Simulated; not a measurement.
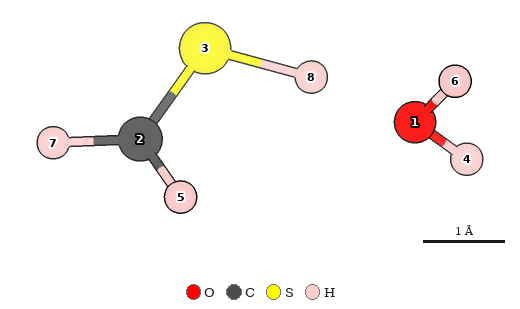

Figure 1. The structure as given in the input (ball-and-stick view, seen at a tilt; atoms are numbered from 1 in the order of the input).

# Single-point calculation of CH5OS (charge +1)

- system: CH5OS, charge +1
- method: RKS PBE-D4/def2-TZVPP

The geometry comes from this level: PBE0-D4/def2-TZVP.

**Input**
```yaml
crystal:
  periodic: [false, false, false]
  atoms:
    - {symbol: O, position_ang: [-1.233115, 1.500024, -0.247742]}
    - {symbol: C, position_ang: [1.057345, -1.051985, -0.344190]}
    - {symbol: S, position_ang: [0.056181, -0.904102, 0.905527]}
    - {symbol: H, position_ang: [-2.128272, 1.479765, -0.605591]}
    - {symbol: H, position_ang: [1.042607, -0.362177, -1.183939]}
    - {symbol: H, position_ang: [-1.093512, 2.381521, 0.117277]}
    - {symbol: H, position_ang: [1.773839, -1.869670, -0.350227]}
    - {symbol: H, position_ang: [-0.641461, 0.267434, 0.442965]}
basis:
  gaussian: {orbitals: def2-TZVPP}
total_charge: 1
hamiltonian: {xc: pbe, dispersion: d4}
```

Run on 2 threads of Arm Neoverse V1, 23 GiB of memory available, shared host.

Run as:
```bash
dft run in.yaml --threads 2 --pin off --events-out ev --progress --plain --max-ram 4352MiB
```

**Output**
```
Functional definition: PBE
  name "PBE"
  cite "Perdew, Burke & Ernzerhof, Phys. Rev. Lett. 77, 3865 (1996) doi:10.1103/PhysRevLett.77.3865"
  parent pbe
  parameter kappa = 0.804
  parameter beta = 0.06672455060314922
  exchange = pbe_x(kappa = kappa, mu = beta*pi^2/3)
  correlation = pbe_c(beta = beta)
910 factors; their error is unknown
mean field evaluation 1: about -13963.3029 eV, gradient 1.1e2 eV
mean field evaluation 2: about -13875.3367 eV, gradient 2.1e2 eV
mean field evaluation 4: about -13984.0391 eV, gradient 3.0e1 eV
mean field evaluation 8: about -13986.1419 eV, gradient 9.4e-2 eV
mean field evaluation 16: about -13986.1299 eV, gradient 2.0e-5 eV
mean field -13986.12985025 eV, -513.9807918572 hartree, gradient 2.0e-5 eV, S^2 0.000000; 0 other end points of the search recorded, 0 dependent functions left out
reference -13986.12988444 eV, -513.9807931139 hartree; 17, 17 occupied and 157, 157 virtual orbitals, 910 factors
Total energy: -13986.21499406 eV, -513.9839208348 hartree
```

**Key numbers**

- outcome: converged
- total energy: −13986.2150 eV
- mean-field energy: −13986.1299 eV
- dispersion energy: −0.0851 eV
- SCF solution under orbital rotations: stable
- wall time: 1.4 s (CPU time 2.5 s)
- peak memory: 0.16 GiB
